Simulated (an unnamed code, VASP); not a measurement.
## Sr12Cl23 in two plane-wave programs

Aim: how closely do two programs agree when they are given the same cell, functional and k mesh? The structure shown is the end of the VASP relaxation below.

Main program and level: unnamed code; plane waves, with VASP 6.6.1 beside it; single point at PBEsol.

## (1) The starting structure

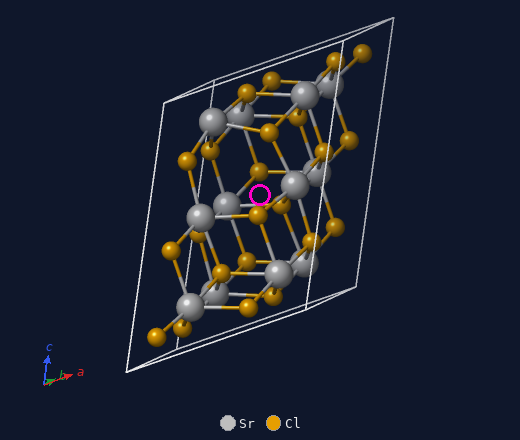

Start, viewed slightly off an axis; strontium light grey, chlorine orange. A ring marks the centre wherever it is empty.

The cell holds 35 atoms: 12 Sr and 23 Cl. Its edges and angles: a = 9.785 Å, b = 9.785 Å, c = 14.677 Å, α = 60.0°, β = 60.0°, γ = 60.0°. It derives from SrCl2. Nearest the centre at fractional (0.250, 0.250, 0.333): Cl25 at 1.45 Å, Sr5 at 2.57 Å, Sr8 at 2.57 Å, Cl16 at 3.62 Å, Cl18 at 3.63 Å, Cl15 at 3.63 Å, Cl19 at 3.63 Å, Cl28 at 3.86 Å. The cell carries charge +1.

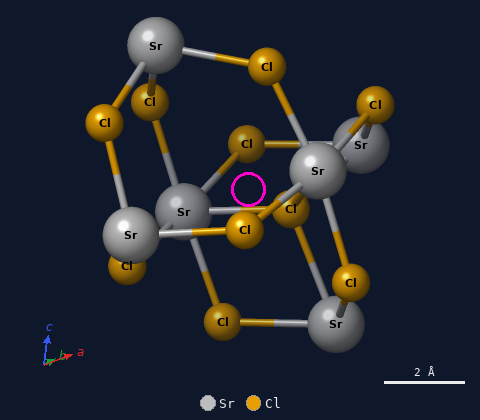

The atoms within 5 Å of the centre. A ring marks the centre wherever it is empty.

## (2) VASP: relaxation, PBEsol

This run makes the geometry at which the two programs are then compared.

Lines of VASP's logs that name or quote its potential files are left out.

File INCAR:

```
SYSTEM = Sr12Cl23
PREC = Normal
ENCUT = 280
EDIFF = 1E-05
NELM = 120
ISMEAR = 0
SIGMA = 0.05
LREAL = Auto
ALGO = Fast
GGA = PS
NELECT = 280
NBANDS = 168
LORBIT = 11
LWAVE = .FALSE.
LCHARG = .FALSE.
NCORE = 6
IBRION = 2
NSW = 60
ISIF = 2
EDIFFG = -0.05
POTIM = 0.4
MAXMIX = 40
ISYM = 0
```

File POSCAR:

```
Sr12Cl23
1.0
    0.0000000000      6.9187414712      6.9187414712
    6.9187414712      0.0000000000      6.9187414712
   10.3781122068     10.3781122068      0.0000000000
Sr Cl
12 23
Direct
   -0.0040079101     -0.0003695295      0.0009843091
   -0.0036903262      0.0016998921      0.3355790759
    0.0007464852      0.0017168017      0.6658001348
   -0.0010619826      0.4989963476      0.0007344857
   -0.0012105459      0.5031354319      0.3321479654
   -0.0079708901      0.5008417634      0.6690423210
    0.5013443113     -0.0042376839      0.0040139298
    0.5014438220     -0.0038740952      0.3335058066
    0.5009971613      0.0005406967      0.6653310239
    0.5007322892      0.4987574063      0.0000473243
    0.4993849245      0.4978677560      0.3331270360
    0.4967865896      0.5000541816      0.6666431009
    0.3727394038      0.3771047817      0.5847379044
    0.3733220521      0.3760173209      0.9169742513
    0.3731181121      0.8735307099      0.2517988448
    0.3714157405      0.8755314530      0.5845849931
    0.3780890444      0.8766149910      0.9138546710
    0.8738405224      0.3699796706      0.2510814725
    0.8759603915      0.3733554861      0.5844266562
    0.8772562163      0.3747677117      0.9156086750
    0.8771940172      0.8734106231      0.2523385409
    0.8755693700      0.8742210585      0.5827109747
    0.8750508774      0.8754520058      0.9165748809
    0.1277833671      0.1205552346      0.0830765604
    0.3795213944      0.3742865988      0.2482147682
    0.1231729493      0.1241322823      0.7515286092
    0.1204751837      0.6262314581      0.0880462527
    0.1240054348      0.6215003053      0.4174973307
    0.1258651409      0.6276796384      0.7485385476
    0.6197508697      0.1303696799      0.0816077465
    0.6291845925      0.1213013510      0.4160153581
    0.6253106057      0.1299748360      0.7477402928
    0.6210801696      0.6299975267      0.0838945984
    0.6241098027      0.6222316216      0.4172147092
    0.6204725742      0.6286715365      0.7511505463
```

File KPOINTS:

```
Automatic mesh
0
Gamma
2 2 1
0 0 0
```

The projector-augmented-wave data sets are Sr_sv and Cl (PBE family, release 64).

Command:

```sh
> mpirun -np 6 vasp_std
```

Numbers of over 12 decimals in the logs are rounded to 6 here.

The program printed:

```text
[banner, memory and clock lines left out]
running    6 mpi-ranks, on    1 nodes
[...]
|                                                                             |
|           W    W    AA    RRRRR   N    N  II  N    N   GGGG   !!!           |
|           W    W   A  A   R    R  NN   N  II  NN   N  G    G  !!!           |
|           W    W  A    A  R    R  N N  N  II  N N  N  G       !!!           |
|           W WW W  AAAAAA  RRRRR   N  N N  II  N  N N  G  GGG   !            |
|           WW  WW  A    A  R   R   N   NN  II  N   NN  G    G                |
|           W    W  A    A  R    R  N    N  II  N    N   GGGG   !!!           |
|                                                                             |
|     For optimal performance we recommend to set                             |
|       NCORE = 2 up to number-of-cores-per-socket                            |
|     NCORE specifies how many cores store one orbital (NPAR=cpu/NCORE).      |
|     This setting can greatly improve the performance of VASP for DFT.       |
[...]
8 F= -.15828574E+03 E0= -.15828574E+03  d E =-.338536E-01
[...]
WARNING in EDDRMM: call to ZHEGV failed, returncode =   6  3     70
   9 F= -.15829457E+03 E0= -.15829457E+03  d E =-.426860E-01
[...]
WARNING in EDDRMM: call to ZHEGV failed, returncode =   8  4     66
WARNING in EDDRMM: call to ZHEGV failed, returncode =   6  3     60
  10 F= -.15829810E+03 E0= -.15829810E+03  d E =-.462143E-01
[...]
WARNING in EDDRMM: call to ZHEGV failed, returncode =   6  3     90
  11 F= -.15830980E+03 E0= -.15830980E+03  d E =-.117041E-01
[...]
WARNING in EDDRMM: call to ZHEGV failed, returncode =   6  3    114
WARNING in EDDRMM: call to ZHEGV failed, returncode =   6  3    125
WARNING in EDDRMM: call to ZHEGV failed, returncode =   8  4    134
  12 F= -.15831107E+03 E0= -.15831107E+03  d E =-.129716E-01
  13 F= -.15831120E+03 E0= -.15831120E+03  d E =-.131003E-01
[...]
WARNING in EDDRMM: call to ZHEGV failed, returncode =   8  4    101
  14 F= -.15831464E+03 E0= -.15831464E+03  d E =-.343753E-02
 trial-energy change:   -0.003438  1 .order   -0.003481   -0.004915   -0.002047
 step:   7.6444(harm=  7.0460)  dis= 0.01294  next Energy=  -158.315489 (dE=-0.429E-02)
 reached required accuracy - stopping structural energy minimisation
```

OUTCAR, selected parts (step 2):

```text
  Total      -11.1700163    -11.2013774    -11.1631838      0.1290069      0.1803543      0.1754710
  in kB      -18.0119953    -18.0625661    -18.0009777      0.2080276      0.2908268      0.2829523
  external PRESSURE =     -18.0251797 kB  Pullay stress =       0.0000000 kB

 POSITION                                       TOTAL-FORCE (eV/Angst)
 -----------------------------------------------------------------------------------
     10.34763     10.34345      0.05560         0.000157      0.001636     -0.007131
     10.28560     10.28827     13.74368        -0.004453     -0.010316      0.018623
     13.97490     13.96552     13.68624         0.009813      0.016377     -0.010025
      3.46426      0.04600      3.42823         0.013064     -0.004938     -0.005723
      6.99545     10.28326     10.46673        -0.004251      0.001498      0.004646
     10.37388      6.90907      3.47890         0.005741      0.002454      0.005343
      0.05016      3.45700      3.43265        -0.001278      0.015184     -0.014373
     10.28145      6.99699     10.47024         0.004856     -0.007578     -0.001251
      6.91940     10.36649      3.47965        -0.007842     -0.000995      0.009136
      3.46557      3.46064      6.88813         0.008160      0.003024      0.009929
      6.95172      6.94923      6.88086         0.006413      0.004470     -0.015029
     10.36405     10.35199      6.91405         0.005041      0.009226      0.005042
      8.64824      8.64097      5.18886         0.005624      0.005482     -0.011375
     12.11565     12.10935      5.21225         0.005271      0.003627     -0.001078
[...]
-----------------------------------------------------------------------------------
    total drift:                                0.004850      0.010433      0.008616

  FREE ENERGIE OF THE ION-ELECTRON SYSTEM (eV)
  ---------------------------------------------------
  free  energy   TOTEN  =      -158.3146377553 eV

  energy  without entropy=     -158.3146377553  energy(sigma->0) =     -158.31463776

 reached required accuracy - stopping structural energy minimisation

[... 3 further parts left out ...]
[key lines of the parts left out:]
E-fermi :   0.2600
```

## (3) the unnamed code: single point, PBEsol

The unnamed code runs on its default PAW (the set named soft_2) files.

The same cell, functional, mesh and smearing now go to the unnamed code, which takes its cutoff from its data sets.

File input.yaml:

```yaml
crystal:
  lattice:
    - [0.0, 6.91874147, 6.91874147]
    - [6.91874147, 0.0, 6.91874147]
    - [10.37811221, 10.37811221, 0.0]
  atoms:
    - { symbol: Sr, position: [0.00371596, 0.00432044, 0.9941826] }
    - { symbol: Sr, position: [0.99341429, 0.99302861, 0.32906652] }
    - { symbol: Sr, position: [0.98839213, 0.98974856, 0.68674225] }
    - { symbol: Sr, position: [0.00072038, 0.49477842, 0.00395246] }
    - { symbol: Sr, position: [0.99400587, 0.51880236, 0.32818983] }
    - { symbol: Sr, position: [0.00101828, 0.50180483, 0.66505546] }
    - { symbol: Sr, position: [0.49427326, 0.0018648, 0.00358984] }
    - { symbol: Sr, position: [0.51929844, 0.99401788, 0.32800769] }
    - { symbol: Sr, position: [0.50057779, 0.00235316, 0.66516149] }
    - { symbol: Sr, position: [0.49743183, 0.49814417, 0.00183417] }
    - { symbol: Sr, position: [0.49708261, 0.49744177, 0.33821612] }
    - { symbol: Sr, position: [0.49878937, 0.50053221, 0.66495644] }
    - { symbol: Cl, position: [0.37446032, 0.37551202, 0.58297412] }
    - { symbol: Cl, position: [0.37622113, 0.37713154, 0.91600246] }
    - { symbol: Cl, position: [0.35438349, 0.89413349, 0.26381278] }
    - { symbol: Cl, position: [0.35231592, 0.89531477, 0.57068713] }
    - { symbol: Cl, position: [0.38096094, 0.87043829, 0.91573487] }
    - { symbol: Cl, position: [0.89448538, 0.35432236, 0.26357117] }
    - { symbol: Cl, position: [0.89402383, 0.35381944, 0.57111319] }
    - { symbol: Cl, position: [0.86913502, 0.38160949, 0.9159486] }
    - { symbol: Cl, position: [0.87834152, 0.87780288, 0.24347358] }
    - { symbol: Cl, position: [0.8943543, 0.89537685, 0.57110096] }
    - { symbol: Cl, position: [0.86753721, 0.86822826, 0.9259502] }
    - { symbol: Cl, position: [0.12399386, 0.12459145, 0.08202643] }
    - { symbol: Cl, position: [0.35483553, 0.35477704, 0.2633591] }
    - { symbol: Cl, position: [0.12541249, 0.12657904, 0.75034746] }
    - { symbol: Cl, position: [0.1252833, 0.62766148, 0.08173162] }
    - { symbol: Cl, position: [0.12385779, 0.62570647, 0.41570367] }
    - { symbol: Cl, position: [0.12416803, 0.62040643, 0.75387843] }
    - { symbol: Cl, position: [0.62704316, 0.12573738, 0.08183878] }
    - { symbol: Cl, position: [0.62595576, 0.12415085, 0.41542035] }
    - { symbol: Cl, position: [0.61938504, 0.12590693, 0.75336968] }
    - { symbol: Cl, position: [0.61692718, 0.61829011, 0.09632846] }
    - { symbol: Cl, position: [0.62584569, 0.62598777, 0.4154057] }
    - { symbol: Cl, position: [0.63013467, 0.63172533, 0.73744011] }
total_charge: 1
hamiltonian:
  xc: pbesol
  pseudopotentials: { kind: paw }
kpoints:
  mp_grid: { grid: [2, 2, 1] }
scf:
  occupations: { method: gaussian, width: 0.05 }
  n_extra_bands: 12
output:
  forces: true
  eigenvalues: true
  write_density: true
  write_potential: true
  elf: true
  volumetric_format: npy
```

Command:

```sh
> dft run input.yaml --threads 8 --pin off --max-ram 18432MiB --backend cpu --events-out ev --progress --plain --runs-dir out
```

The program printed:

```text
scf.n_extra_bands = 12 over 140 filled bands (N_el = 280.0): the run solves 152 bands
Engine: dft, aarch64-unknown-linux-gnu
Pseudopotentials: kind: paw
Pseudopotential: Sr, paw, valence charge 10, recommended cutoff 420 eV (normal), Sr.paw
Pseudopotential: Cl, paw, valence charge 7, recommended cutoff 420 eV (normal), Cl.paw
Functional definition: PBEsol
  exchange = pbesol_x
  correlation = pbesol_c
Crystal: 35 atoms, lattice volume = 993.579 Å³
Basis set: ecut = 420 eV, 19441 PW (Γ), exchange–correlation on 144×144×200 points (8 copies of the dense FFT grid, shifted against one another)
Bands: 152, of which v1, the nominal top of the filled ones, is band 140 counted from 1 (139 counted from 0)
Symmetry: 1 space group operations
Space group: P1 (ITA 1), of the structure as read, at distance tolerance 1.0e-4 Å
k-points: 4
Non-local potential: Sr, projectors of the file, l = 0: 3, l = 1: 2, l = 2: 2
Non-local potential: Cl, projectors of the file, l = 0: 2, l = 1: 2, l = 2: 2
PAW form: soft (Blöchl's): semilocal exchange-correlation on the pseudo side does not see the compensation charge
PAW frozen core: Sr, regenerated for the run's functional, and the local potential with it (the file was generated under x = pbe(κ = 0.804, μ = 0.219515), c = pbe(β = 0.066725))
PAW frozen core: Cl, regenerated for the run's functional, and the local potential with it (the file was generated under x = pbe(κ = 0.804, μ = 0.219515), c = pbe(β = 0.066725))
PAW one-centre angular grid: Sr, 110 points (default); XC on 64 Gauss nodes
PAW one-centre angular grid: Cl, 110 points (default); XC on 64 Gauss nodes
Initial density: superposition of atomic densities (neutral atoms scaled as one to the charged cell's electrons: chi_scale 0, normalization atom), corrected by the library's trained network
Initial wavefunctions: pseudopotential atomic-orbital guess
Functional: x = pbesol(κ = 0.804, μ = 0.123457), c = pbesol(β = 0.046)
SCF iter   1: F=—  HF=-66398.900953 eV  |F-HF|=—  |Δ(HF+E_count)|=         —  Δρ=3.14e-3  dr2=1.70e-1  ethr=1.77e-3  ⟨swp⟩=13.5  Hψ=3894  notcnv=0
preconditioner: auto → Resta (q_TF=auto, 2.209 Å⁻¹)  ε∞=3.1  [insulator: Δε(μ)=4.886 eV  Ē_g=13.115 eV  σ=0.050 eV  W_gap=1.00  n_scr=178 (ndim 8)  ℏωp=18.8 eV  f_vac=0.091  D(μ)=0.00/eV (n_scr^D=0)  ε∞_Penn≈3.1]
SCF iter   2: F=—  HF=-66398.850776 eV  |F-HF|=—  |Δ(HF+E_count)|=   5.02e-2  Δρ=1.28e-3  dr2=3.46e-2  ethr=6.09e-5  ⟨swp⟩=3.5  Hψ=1312  notcnv=0  defer=19
SCF iter   3: F=—  HF=-66398.841754 eV  |F-HF|=—  |Δ(HF+E_count)|=   9.02e-3  Δρ=3.97e-4  dr2=3.10e-3  ethr=1.23e-5  ⟨swp⟩=2.2  Hψ=1124  notcnv=0  defer=19
SCF iter   4: F=—  HF=-66398.842911 eV  |F-HF|=—  |Δ(HF+E_count)|=   1.16e-3  Δρ=8.84e-5  dr2=2.41e-4  ethr=1.11e-6  ⟨swp⟩=2.0  Hψ=995  notcnv=0  defer=19
SCF iter   5: F=—  HF=-66398.843295 eV  |F-HF|=—  |Δ(HF+E_count)|=   3.84e-4  Δρ=3.44e-5  dr2=2.73e-5  ethr=8.61e-8  ⟨swp⟩=2.0  Hψ=1084  notcnv=0  defer=19
SCF iter   6: F=—  HF=-66398.844064 eV  |F-HF|=—  |Δ(HF+E_count)|=   7.69e-4  Δρ=1.43e-5  dr2=2.84e-6  ethr=9.75e-9  ⟨swp⟩=2.0  Hψ=1120  notcnv=0  defer=19
SCF iter   7: F=—  HF=-66398.844069 eV  |F-HF|=—  |Δ(HF+E_count)|=   4.90e-6  Δρ=3.05e-6  dr2=1.55e-7  ethr=1.01e-9  ⟨swp⟩=2.0  Hψ=1065  notcnv=0  defer=19
SCF iter   8: F=-66398.844069 eV  HF=-66398.844069 eV  |F-HF|=2.06e-8  |Δ(HF+E_count)|=   6.93e-7  Δρ=6.27e-7  dr2=6.91e-9  ethr=3.57e-11  ⟨swp⟩=20.5  Hψ=6243  notcnv=0
SCF 1 converged in 8 iterations: F = -66398.844069 eV  dr2 = 6.91e-9
  greatest PAW one-centre occupation: 0.986 electrons in one spin orbital (limit 2), on the Sr atom at site 1 (counted from 0), in its partial waves of l = 0
SCF converged after 8 iterations
Free energy (F): -66398.844069 eV
Harris-Foulkes:  -66398.844069 eV  (|F-HF|=2.06e-8)
Internal energy: -66398.844069 eV  (E = F + TS)
E sigma→0 (E₀):  -66398.844069 eV
Fermi energy:    5.486276 eV
--- Per-component energies (eV) ---
  E_band       = -1759.303002
  E_kinetic    = 6639.380055
  E_local      = -14196.752841  (includes V_loc(G=0)·N_el)
  E_nonlocal   = 3102.926426
  E_hartree    = 3933.806446
  E_xc         = -4499.959553
  E_vxc        = -4733.348328  (∫ρ·V_xc dr)
  E_paw        = -46496.279769  (= ΣΔE_a)
  E_vpaw       = -439.124323  (= ΣTr[D̂ρ^β])
  E_aug_tail   = 0.002142  (compensation charges beyond the density's cutoff)
  E_ewald      = -14885.383082
  E_core_change = 3.416107  (= ΣΔE_core)
  E_smearing   = -0.000000  (= −TS)
  E_closure    = 0.000000  (closes the sum)
  E_deformation_potential = 11.595336  (in the stress; not in F)
  Σ components = -66398.844069   (vs F -66398.844069, Δ=0.00e0)
--- Forces (eV/Å), atoms counted from 1 ---
  atom   1  Sr    -0.00013700    -0.00009854    -0.00579333
  atom   2  Sr    -0.00787801    -0.01479023     0.01055550
  atom   3  Sr     0.01486631     0.01965768    -0.01042271
  atom   4  Sr     0.00645088    -0.00426665     0.00031286
  atom   5  Sr    -0.00157999    -0.00575097     0.01033997
  atom   6  Sr     0.00501929     0.00682613     0.00362716
  atom   7  Sr    -0.00136842     0.00813215    -0.00531941
  atom   8  Sr    -0.00294200    -0.00507755     0.00446889
  atom   9  Sr    -0.00206018    -0.00142209     0.00714861
  atom  10  Sr     0.00438800     0.00023396     0.00576992
  atom  11  Sr     0.00465325     0.00598829    -0.01354658
  atom  12  Sr     0.00573318     0.00728895     0.00066079
  atom  13  Cl     0.00417161     0.00249915    -0.00770032
  atom  14  Cl     0.00764894     0.00901546     0.00292545
  atom  15  Cl    -0.02118615    -0.01042286     0.00205918
  atom  16  Cl    -0.00330784     0.01243228     0.00247606
  atom  17  Cl    -0.01101562     0.00375708    -0.00116448
  atom  18  Cl    -0.00329832    -0.02312847    -0.00291073
  atom  19  Cl     0.00769727    -0.00464103     0.00035768
  atom  20  Cl     0.00152777    -0.00833896     0.00595249
  atom  21  Cl     0.00396179    -0.00294739     0.00390617
  atom  22  Cl    -0.00995505    -0.00525028    -0.02587260
  atom  23  Cl     0.00052606    -0.00318743    -0.00551628
  atom  24  Cl    -0.01613074    -0.01404520    -0.00718274
[...]
atom  28  Cl     0.01309206    -0.00012499    -0.00484969
  atom  29  Cl    -0.00358393    -0.00278688     0.00616496
  atom  30  Cl    -0.00387898     0.01893063     0.00025382
  atom  31  Cl     0.00704419     0.01366390    -0.01171949
  atom  32  Cl     0.00065440     0.00636023     0.00027061
  atom  33  Cl     0.00779565     0.01587944    -0.01238574
  atom  34  Cl     0.00165755     0.00349586     0.00532504
  atom  35  Cl    -0.03894872    -0.03509483     0.02565158
  max |Σ_I F_I| component: 6.36e-6 eV/Å
--- Band table (eV) ---
  k-point 0: bands = [... 136 lower, 2.7642, 2.8233, 2.8473, 2.9982, 7.9744, 8.5079, 8.7180, 8.7810, ... 8 higher]
  k-point 1: bands = [... 136 lower, 2.7854, 2.8196, 2.8507, 2.8898, 8.5037, 8.8825, 8.9433, 8.9525, ... 8 higher]
  k-point 2: bands = [... 136 lower, 2.7865, 2.8191, 2.8508, 2.8900, 8.5028, 8.8829, 8.9419, 8.9498, ... 8 higher]
  k-point 3: bands = [... 136 lower, 2.7812, 2.7870, 2.7926, 2.8683, 8.4946, 8.8473, 8.8901, 8.9597, ... 8 higher]
```

Elapsed: 18 s, on 8 threads of Arm Neoverse N1, shared host; peak memory 3.1 GiB; 2.3 min of CPU time.

The column dr2 measures how far the density is from self-consistency, as an energy; F and HF (Harris–Foulkes) agree once it is small.

## (4) Differences

Known differences besides the PAW data sets themselves: the cutoff is 420 eV in the unnamed code and 280 eV in VASP (PREC = Normal, projectors in real space); the unnamed code makes its cores anew for this functional, VASP keeps those of its PBE data sets; VASP leaves aspherical gradient terms in its spheres out (LASPH is not set), the unnamed code keeps them. Total energies have different zeros and are not compared.

Both answers:

| quantity | unnamed code | VASP | difference |
| --- | --- | --- | --- |
| gap on the k mesh (eV) | 4.976 | 4.969 | +0.008 |

At this near-relaxed geometry the largest component of a force difference is 9 meV/Å.

## (5) Outcome

```yaml
difference_in_gap_on_the_k_mesh_single_point_pbesol: 0.0076 eV
```

In words: The difference in gap on the k mesh is 0.0076 eV (single point, PBEsol), within the 0.08 eV picked in this series as the mark of a large difference. How closely two codes agree says nothing of how well the functional describes the real material.

[Lines on the potential files, build, host, timing and source positions are cut from VASP's logs without a mark.]

[Logs are printed without paths, hosts, clocks, repeated set-up lines and the standing remarks that a program may print on its own settings, such as how far it seeks lower states.]

[Hosts, paths, dates, database ids (printed as entryN), source tags and the programs' standing remarks are cut or masked in the printed files.]
